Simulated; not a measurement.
# AlRu: electrical resistivity against temperature

AlRu in the cubic space group Pm3̄m; a = 3.004 Å. Computed with PBE: phonons by linear response on 4 × 4 × 4 wavevectors and couplings interpolated to a 24 × 24 × 24 mesh, at the computed lattice constants.

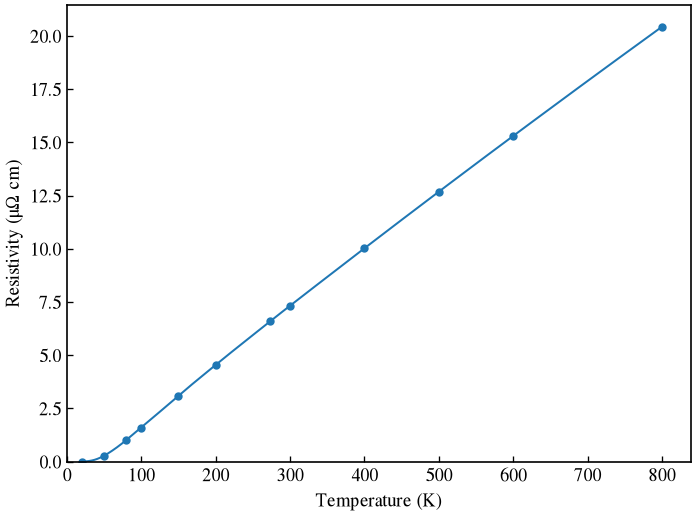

At 300 K scattering by phonons gives 7.32 μΩ cm. Above room temperature the resistivity rises as T to the power 1.05, almost in proportion to T. Between 20 and 50 K the resistivity rises as T to the power 5.2: fewer phonons are excited, and those that are scatter electrons through small angles. Between the two finest meshes of electron states the value at 300 K still changes by 7 %. Impurities, defects and surfaces, which add to the resistivity of a real sample, are left out.

The run (DFPT phonons and electron-phonon coupling, PBE, AlRu, 2 atoms, k-mesh 16×16×16, cutoff 420 eV, q-mesh 4×4×4, dense mesh 24×24×24) took 50 s on 1 × NVIDIA GB200 (shared by up to 2 runs) with 16 threads of Arm Neoverse V2, shared host.
